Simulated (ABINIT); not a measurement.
**Completion of the band sum in GW: BiOBr (P4/nmm)**

Aim: few bands, with and without a completion of the sum over empty states, for BiOBr (P4/nmm).

Main program and level: ABINIT 10.8.3; PBEsol and many-body steps on it, plane waves.

The database entry behind the starting cell differs from later determinations by our own check (0.1 to 0.3 % short, probably kX units), so it need not match the best structure at ambient conditions.

**1. Set-up**

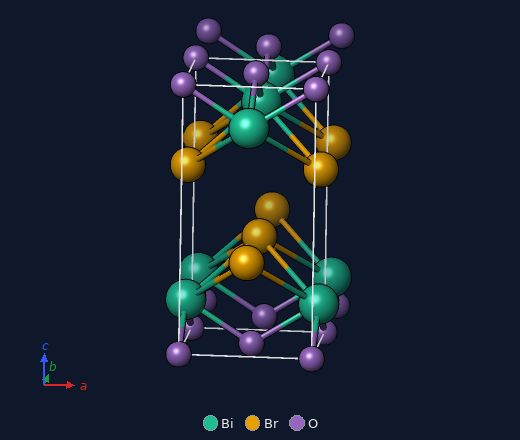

The cell as given, slightly off an axis (bismuth teal, bromine orange, oxygen purple). 1×2×1 cells are drawn. Some periodic images of atoms are drawn too.

The cell and positions come from the Crystallography Open Database and are kept as given unless a step says otherwise. Spin-orbit coupling is left out unless a step names it.

**2. Empty states on the mesh, 4×4×2 mesh, 133 bands**

This step: ABINIT 10.8.3; DFT, PBEsol, plane waves, norm-conserving pseudopotentials.

The sums over transitions need many empty states on a uniform mesh; this step solves for them.

run.abi reads:

```
acell 3*1.0 Angstrom
rprim 
  3.916000000000 0.000000000000 0.000000000000
  0.000000000000 3.916000000000 0.000000000000
  0.000000000000 0.000000000000 8.077000000000
ntypat 3
znucl 83 35 8
natom 6
typat 1 1 2 2 3 3
xred 
  0.000000000000 0.500000000000 0.154000000000
  0.500000000000 0.000000000000 0.846000000000
  0.000000000000 0.500000000000 0.653000000000
  0.500000000000 0.000000000000 0.347000000000
  0.000000000000 0.000000000000 0.000000000000
  0.500000000000 0.500000000000 0.000000000000
pp_dirpath "pseudos"
pseudos "Bi.upf, Br.upf, O.upf"
ecut 36
ngkpt 4 4 2
nshiftk 1
shiftk 0 0 0
kptopt 1
chksymbreak 0
iscf -2
irdden 1
istwfk *1
nband 133
nbdbuf 12
tolwfr 1e-09
nstep 60
prtvol 0
indata_prefix "in"
outdata_prefix "out"
tmpdata_prefix "tmp"
```

Started as:

```bash
> OMP_NUM_THREADS=1 mpirun -n 8 abinit run.abi > log
```

Numbers of over 12 decimals in the logs are rounded to 6 here.

Output:

```text
.Version 10.8.3 of ABINIT. v10.8.2 released Aug 2026.

 Symmetries : space group P4/n m m (#129); Bravais tP (primitive tetrag.)
[... echo of the input left out ...]
== DATASET  1 ==================================================================
-   mpi_nproc: 8, omp_nthreads: 1 (-1 if OMP is not activated)
-    --> not optimal distribution: autoparal keyword recommended in input file <--

--- !DatasetInfo
iteration_state: {dtset: 1, }
dimensions: {natom: 6, nkpt: 12, mband: 133, nsppol: 1, nspinor: 1, nspden: 1, mpw: 8680, }
cutoff_energies: {ecut:  36.0, pawecutdg:  -1.0, }
[...]
1.61055    1.62901    1.64579    1.67613    1.67613    1.68716    1.68984    1.68984
   1.69640    1.71086    1.71091    1.71091    1.71229    1.72660    1.75735    1.76125
   1.76126    1.80037    1.80378    1.81703    1.81948
 prteigrs : prtvol=0 or 1, do not print more k-points.

== END DATASET(S) ==============================================================
================================================================================

 -outvars: echo values of variables after computation  --------
            nband         133
             nkpt          12
          spgroup         129
 [... the other variables as echoed above ...]

 Calculation completed.
```

The job ended after 89 s (8 MPI ranks of Arm Neoverse V2, shared host; peak memory 0.86 GiB; 12 min of CPU time).

This step gave:

| Item | Value |
| --- | --- |
| gap | 2.191 eV |
| k of the valence top | 0.5, 0, 0.5 |
| k of the conduction bottom | 0, 0, 0.5 |
| least direct gap | 2.268 eV |
| k points computed | 12 |
| lowest point of the top converged band, above the valence top | 42.57 eV |

On this mesh the gap is 2.191 eV.

The density comes from a self-consistent run that is not shown.

**3. Screening, 4×4×2 mesh, 121 bands, screening to 122.5 eV**

The RPA dielectric matrix is built and inverted for each q.

This step: RPA screening on PBEsol, plane waves, norm-conserving pseudopotentials.

Edit run.abi of step 2 so:

```diff
@@ -24,10 +24,11 @@
 chksymbreak 0
-iscf -2
-irdden 1
 istwfk *1
-nband 133
-nbdbuf 12
-tolwfr 1e-09
-nstep 60
-prtvol 0
+occopt 1
+irdwfk 1
+optdriver 3
+nband 121
+ecuteps 4.5
+inclvkb 2
+awtr 1
+symchi 1
 indata_prefix "in"
```

Output:

```text
.Version 10.8.3 of ABINIT. v10.8.2 released Aug 2026.

 Symmetries : space group P4/n m m (#129); Bravais tP (primitive tetrag.)
[... echo of the input left out ...]
== DATASET  1 ==================================================================
-   mpi_nproc: 8, omp_nthreads: 1 (-1 if OMP is not activated)

--- !DatasetInfo
iteration_state: {dtset: 1, }
dimensions: {natom: 6, nkpt: 12, mband: 121, nsppol: 1, nspinor: 1, nspden: 1, mpw: 8680, }
cutoff_energies: {ecut:  36.0, pawecutdg:  -1.0, }
electrons: {nelect:   5.60000000E+01, charge:   0.00000000E+00, occopt:   1.00000000E+00, tsmear:   1.00000000E-02, }

 SCREENING: Calculation of the susceptibility and dielectric matrices

 Based on a program developped by R.W. Godby, V. Olevano, G. Onida, and L. Reining.
 Incorporated in ABINIT by V. Olevano, G.-M. Rignanese, and M. Torrent.
.Using double precision arithmetic ; gwpc =  8

[... cell and pseudopotentials left out ...]
--------------------------------------------------------------------------------

 ==== K-mesh for the wavefunctions ====
 Number of points in the irreducible wedge :    12
[... list of points left out ...]
 Together with 16 symmetry operations and time-reversal symmetry
 yields    32 points in the full Brillouin Zone.

 ==== Q-mesh for the screening function ====
 Number of points in the irreducible wedge :    12
[... list of points left out ...]
 Together with 16 symmetry operations and time-reversal symmetry
 yields    32 points in the full Brillouin Zone.

 setmesh: FFT mesh size selected  =    30x   30x   60
          total number of points  =        54000

 vcoul_init : cutoff-mode = AUXILIARY_FUNCTION
 q-points for optical limit:   1
     1)      0.000010    0.000020    0.000030

- screening: taking advantage of time-reversal symmetry
- Maximum band index for partially occupied states nbvw = 28
- Remaining bands to be divided among processors   nbcw = 93
- Number of bands treated by each node ~11

 Number of electrons calculated from density =   56.0000; Expected =   56.0000
 average of density, n =  0.066997
 r_s =    1.5274
 omega_plasma =   24.9680 [eV]

 calculating chi0 at frequencies [eV] :
  1    0.000000E+00    0.000000E+00
  2    0.000000E+00    2.496799E+01

--------------------------------------------------------------------------------
  q-point number  1        q = ( 0.000000, 0.000000, 0.000000) [r.l.u.]
--------------------------------------------------------------------------------
[... chi0 elements left out ...]
 For q-point:  0.000010 0.000020 0.000030
  dielectric constant =   6.8112
  dielectric constant without local fields =   7.8530

  Average fulfillment of the sum rule on Im[epsilon] for q-point    1 :     68.25  [%]
[... wings left out ...]
  q-point number  2        q = ( 0.250000, 0.000000, 0.000000) [r.l.u.]
--------------------------------------------------------------------------------
[... chi0 elements left out ...]
  Average fulfillment of the sum rule on Im[epsilon] for q-point    2 :     79.38  [%]

 [... 10 further q-points ...]
```

Elapsed: 2.1 min, on 8 MPI ranks; peak memory 4.6 GiB.

Numbers from this step:

| Quantity | Value |
| --- | --- |
| ε∞ with local fields, on this mesh, along the program's q direction | 6.811 |
| the same without local fields | 7.853 |
| plasma frequency | 24.97 eV |
| plane waves in the screening matrix | 379 |

Local fields lower ε∞ by 13 %. On a Γ-centred mesh this coarse the value itself is usually too large, while a short band sum pulls it down.

**4. 121 bands**

The self-energy is evaluated for the states that the input lists, and the levels follow from it, in one-shot runs by the linearised quasiparticle equation.

This step: G0W0 on PBEsol, plane waves, norm-conserving pseudopotentials.

Edit run.abi of step 3 so:

```diff
@@ -27,8 +27,19 @@
 irdwfk 1
-optdriver 3
+optdriver 4
 nband 121
+gwcalctyp 0
+ecutsigx 36
+symsigma 1
+nkptgw 3
+kptgw 
+  0.5000000000 0.0000000000 0.5000000000
+  0.0000000000 0.0000000000 0.5000000000
+  0.0000000000 0.0000000000 0.0000000000
+bdgw 
+  27 30
+  26 30
+  26 30
 ecuteps 4.5
-inclvkb 2
-awtr 1
-symchi 1
+irdscr 1
+ppmodel 1
 indata_prefix "in"
```

Output:

```text
.Version 10.8.3 of ABINIT. v10.8.2 released Aug 2026.

 Symmetries : space group P4/n m m (#129); Bravais tP (primitive tetrag.)
[... echo of the input left out ...]
== DATASET  1 ==================================================================
-   mpi_nproc: 8, omp_nthreads: 1 (-1 if OMP is not activated)

--- !DatasetInfo
iteration_state: {dtset: 1, }
dimensions: {natom: 6, nkpt: 12, mband: 121, nsppol: 1, nspinor: 1, nspden: 1, mpw: 8680, }
cutoff_energies: {ecut:  36.0, pawecutdg:  -1.0, }
electrons: {nelect:   5.60000000E+01, charge:   0.00000000E+00, occopt:   1.00000000E+00, tsmear:   1.00000000E-02, }

 SIGMA: Calculation of the GW corrections

 Based on a program developped by R.W. Godby, V. Olevano, G. Onida, and L. Reining.
 Incorporated in ABINIT by V. Olevano, G.-M. Rignanese, and M. Torrent.
.Using double precision arithmetic ; gwpc =  8

[... cell and pseudopotentials left out ...]
--------------------------------------------------------------------------------

 ==== K-mesh for the wavefunctions ====
 Number of points in the irreducible wedge :    12
[... list of points left out ...]
 Together with 16 symmetry operations and time-reversal symmetry
 yields    32 points in the full Brillouin Zone.

 ==== Q-mesh for screening function ====
 Number of points in the irreducible wedge :    12
[... list of points left out ...]
 Together with 16 symmetry operations and time-reversal symmetry
 yields    32 points in the full Brillouin Zone.

 vcoul_init : cutoff-mode = AUXILIARY_FUNCTION
 q-points for optical limit:   1
     1)      0.000010    0.000020    0.000030
 setmesh: FFT mesh size selected  =    40x   40x   90
          total number of points  =       144000

 Number of electrons calculated from density =   56.0000; Expected =   56.0000
 average of density, n =  0.066997
 r_s =    1.5274
 omega_plasma =   24.9680 [eV]

 === KS Band Gaps ===
  >>>> For spin  1
   Minimum direct gap =   2.2674 [eV], located at k-point      :   0.0000  0.0000  0.5000
   Fundamental gap    =   2.1906 [eV], Top of valence bands at :   0.5000  0.0000  0.5000
                                       Bottom of conduction at :   0.0000  0.0000  0.5000
 SIGMA fundamental parameters:
 PLASMON POLE MODEL  1
 number of plane-waves for SigmaX                 8529
 number of plane-waves for SigmaC and W            379
 number of plane-waves for wavefunctions          8529
 number of bands                                   121
 number of independent spin polarizations            1
 number of spinorial components                      1
 number of k-points in IBZ                          12
 number of q-points in IBZ                          12
 number of symmetry operations                      16
 number of k-points in BZ                           32
 number of q-points in BZ                           32
 number of frequencies for dSigma/dE                 9
 frequency step for dSigma/dE [eV]                0.25
 number of omega for Sigma on real axis              0
 max omega for Sigma on real axis  [eV]           0.00
 zcut for avoiding poles [eV]                     0.10

 EPSILON^-1 parameters (SCR file):
 dimension of the eps^-1 matrix on file            379
 dimension of the eps^-1 matrix used               379
 number of plane-waves for wavefunctions          8529
 number of bands                                   121
 number of q-points in IBZ                          12
 number of frequencies                               2
 number of real frequencies                          1
 number of imag frequencies                          1

 matrix elements of self-energy operator (all in [eV])

 Perturbative Calculation

--- !SelfEnergy_ee
iteration_state: {dtset: 1, }
kpoint     : [   0.500,    0.000,    0.500, ]
spin       : 1
KS_gap     :    4.198
QP_gap     :    5.137
Delta_QP_KS:    0.939
data: !SigmaeeData |
     Band     E0 <VxcDFT>   SigX SigC(E0)      Z dSigC/dE  Sig(E)    E-E0       E
       27   3.563 -15.165 -18.376   2.904   0.791  -0.264 -15.408  -0.243   3.320
       28   3.563 -15.165 -18.376   2.904   0.791  -0.264 -15.408  -0.243   3.320
       29   7.761 -12.724  -9.106  -2.764   0.816  -0.226 -12.027   0.696   8.457
       30   7.761 -12.724  -9.106  -2.764   0.816  -0.226 -12.027   0.696   8.457

--- !SelfEnergy_ee
iteration_state: {dtset: 1, }
kpoint     : [   0.000,    0.000,    0.500, ]
spin       : 1
KS_gap     :    2.267
QP_gap     :    3.091
Delta_QP_KS:    0.823
data: !SigmaeeData |
     Band     E0 <VxcDFT>   SigX SigC(E0)      Z dSigC/dE  Sig(E)    E-E0       E
       26   3.178 -13.435 -16.879   2.914   0.795  -0.258 -13.856  -0.421   2.756
       27   3.178 -13.435 -16.879   2.914   0.795  -0.258 -13.856  -0.421   2.756
[...]
--- !SelfEnergy_ee
iteration_state: {dtset: 1, }
kpoint     : [   0.000,    0.000,    0.000, ]
spin       : 1
KS_gap     :    3.000
QP_gap     :    3.871
Delta_QP_KS:    0.871
data: !SigmaeeData |
     Band     E0 <VxcDFT>   SigX SigC(E0)      Z dSigC/dE  Sig(E)    E-E0       E
[...]
28   2.945 -12.783 -15.817   2.442   0.805  -0.243 -13.260  -0.477   2.469
       29   5.945 -12.119  -8.948  -2.693   0.826  -0.211 -11.724   0.394   6.340
       30   6.881 -12.123  -8.963  -2.591   0.821  -0.219 -11.656   0.467   7.348

== END DATASET(S) ==============================================================
================================================================================

 -outvars: echo values of variables after computation  --------
           etotal      0.0000000000E+00
            nband         121
             nkpt          12
          spgroup         129
 [... the other variables as echoed above ...]

 Calculation completed.
```

The job ended after 25 s (8 MPI ranks; peak memory 3.1 GiB; 3.3 min of CPU time).

Numbers from this step:

```yaml
g0w0_gap_on_the_points_computed: 2.779 eV
starting_gap_on_the_mesh: 2.191 eV
k_of_the_valence_top: 0.5, 0, 0.5
k_of_the_conduction_bottom: 0, 0, 0.5
z_at_the_valence_top: 0.791
z_at_the_conduction_bottom: 0.825
least_direct_g0w0_gap_on_the_computed_points: 3.090 eV
```

The gap on the mesh goes from 2.19 eV to 2.78 eV, a correction of +0.59 eV.

**5. Screening, 4×4×2 mesh, 36 bands, screening to 122.5 eV**

This step: RPA screening on PBEsol, plane waves, norm-conserving pseudopotentials.

Edit run.abi of step 4 so:

```diff
@@ -27,19 +27,8 @@
 irdwfk 1
-optdriver 4
-nband 121
-gwcalctyp 0
-ecutsigx 36
-symsigma 1
-nkptgw 3
-kptgw 
-  0.5000000000 0.0000000000 0.5000000000
-  0.0000000000 0.0000000000 0.5000000000
-  0.0000000000 0.0000000000 0.0000000000
-bdgw 
-  27 30
-  26 30
-  26 30
+optdriver 3
+nband 36
 ecuteps 4.5
-irdscr 1
-ppmodel 1
+inclvkb 2
+awtr 1
+symchi 1
 indata_prefix "in"
```

Output:

```text
.Version 10.8.3 of ABINIT. v10.8.2 released Aug 2026.

 Symmetries : space group P4/n m m (#129); Bravais tP (primitive tetrag.)
[... echo of the input left out ...]
== DATASET  1 ==================================================================
-   mpi_nproc: 8, omp_nthreads: 1 (-1 if OMP is not activated)

--- !DatasetInfo
iteration_state: {dtset: 1, }
dimensions: {natom: 6, nkpt: 12, mband: 36, nsppol: 1, nspinor: 1, nspden: 1, mpw: 8680, }
cutoff_energies: {ecut:  36.0, pawecutdg:  -1.0, }
electrons: {nelect:   5.60000000E+01, charge:   0.00000000E+00, occopt:   1.00000000E+00, tsmear:   1.00000000E-02, }

 SCREENING: Calculation of the susceptibility and dielectric matrices

 Based on a program developped by R.W. Godby, V. Olevano, G. Onida, and L. Reining.
 Incorporated in ABINIT by V. Olevano, G.-M. Rignanese, and M. Torrent.
.Using double precision arithmetic ; gwpc =  8

[... cell and pseudopotentials left out ...]
--------------------------------------------------------------------------------

 ==== K-mesh for the wavefunctions ====
 Number of points in the irreducible wedge :    12
[... list of points left out ...]
 Together with 16 symmetry operations and time-reversal symmetry
 yields    32 points in the full Brillouin Zone.

 ==== Q-mesh for the screening function ====
 Number of points in the irreducible wedge :    12
[... list of points left out ...]
 Together with 16 symmetry operations and time-reversal symmetry
 yields    32 points in the full Brillouin Zone.

 setmesh: FFT mesh size selected  =    30x   30x   60
          total number of points  =        54000

 vcoul_init : cutoff-mode = AUXILIARY_FUNCTION
 q-points for optical limit:   1
     1)      0.000010    0.000020    0.000030

- screening: taking advantage of time-reversal symmetry
- Maximum band index for partially occupied states nbvw = 28
- Remaining bands to be divided among processors   nbcw = 8
- Number of bands treated by each node ~1

 Number of electrons calculated from density =   56.0000; Expected =   56.0000
 average of density, n =  0.066997
 r_s =    1.5274
 omega_plasma =   24.9680 [eV]

 calculating chi0 at frequencies [eV] :
  1    0.000000E+00    0.000000E+00
  2    0.000000E+00    2.496799E+01

--------------------------------------------------------------------------------
  q-point number  1        q = ( 0.000000, 0.000000, 0.000000) [r.l.u.]
--------------------------------------------------------------------------------
[... chi0 elements left out ...]
 For q-point:  0.000010 0.000020 0.000030
  dielectric constant =   6.2830
  dielectric constant without local fields =   7.0485

  Average fulfillment of the sum rule on Im[epsilon] for q-point    1 :     17.00  [%]
[... wings left out ...]
  q-point number  2        q = ( 0.250000, 0.000000, 0.000000) [r.l.u.]
--------------------------------------------------------------------------------
[... chi0 elements left out ...]
  Average fulfillment of the sum rule on Im[epsilon] for q-point    2 :     25.21  [%]

 [... 10 further q-points ...]
```

Elapsed: 15 s, on 8 MPI ranks; peak memory 3.3 GiB.

Numbers from this step:

| Property | Result |
| --- | --- |
| ε∞ with local fields, on this mesh, along the program's q direction | 6.283 |
| the same without local fields | 7.048 |
| plasma frequency | 24.97 eV |
| plane waves in the screening matrix | 379 |

(Part 1 of 2 ends here.)

[Paths, hosts, dates, memory and timing lines, banners, echoed tables and standing remarks are left out of the program output.]

[Logs are printed without paths, hosts, clocks, repeated set-up lines and the standing remarks that a program may print on its own settings, such as how far it seeks lower states.]

[Runs of the session that timed out or met a known fault of the program may be left out.]

[Hosts, paths, dates, database ids (printed as entryN), source tags and the programs' standing remarks are cut or masked in the printed files.]

[G0W0 gaps are taken among the corrected bands and points alone; a level outside them can change the order at an edge.]

[Where the unnamed code stands beside ABINIT at settings called matched, ABINIT's density can come from a denser mesh and the files from another edition; pairs whose starting gaps differed by over 0.03 eV were left out, so agreement reads better than it is.]
